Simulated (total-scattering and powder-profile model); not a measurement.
# Peak widths in the powder pattern of ScAg: size and strain

ScAg in the cubic space group Pm3̄m; a = 3.412 Å. The lines were simulated for Cu Kα₁ radiation with everything equal but the crystallites: large ones, ones of 20 nm and 8 nm, and ones with a microstrain of 0.2 %. The left panel shows the shape that the simulation gives one line, without its neighbours; the right one shows the widths of all lines.

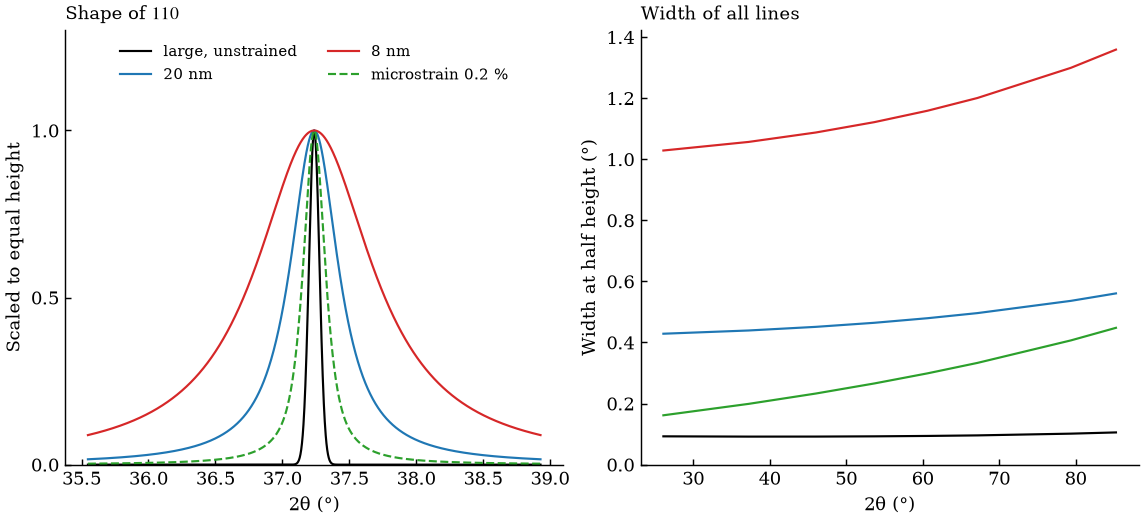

(110) at 37.2° is 0.092° wide for large, unstrained crystallites, which is the instrument's share, and 1.057° for crystallites of 8 nm. Scherrer's formula D = 0.9λ/(β cos θ), with the difference of 0.965° as β, gives 8.7 nm against the 8 nm put in; the two widths don't simply add, since the instrument's part is Gaussian and that of the size Lorentzian. Microstrain, a spread of the lattice constants, broadens lines by 4ε tan θ and so acts most at high angles (0.162° to 0.448° wide over this range at 0.2 %), while the size broadens them by 1/cos θ, nearly evenly at low angles. That difference tells the two apart.

Measured cost of a run of the study that this comes from (pymatgen, X-ray powder pattern, ScAg): 1.2 s on 1 thread of AMD EPYC 9R45 (Zen 5), shared host.
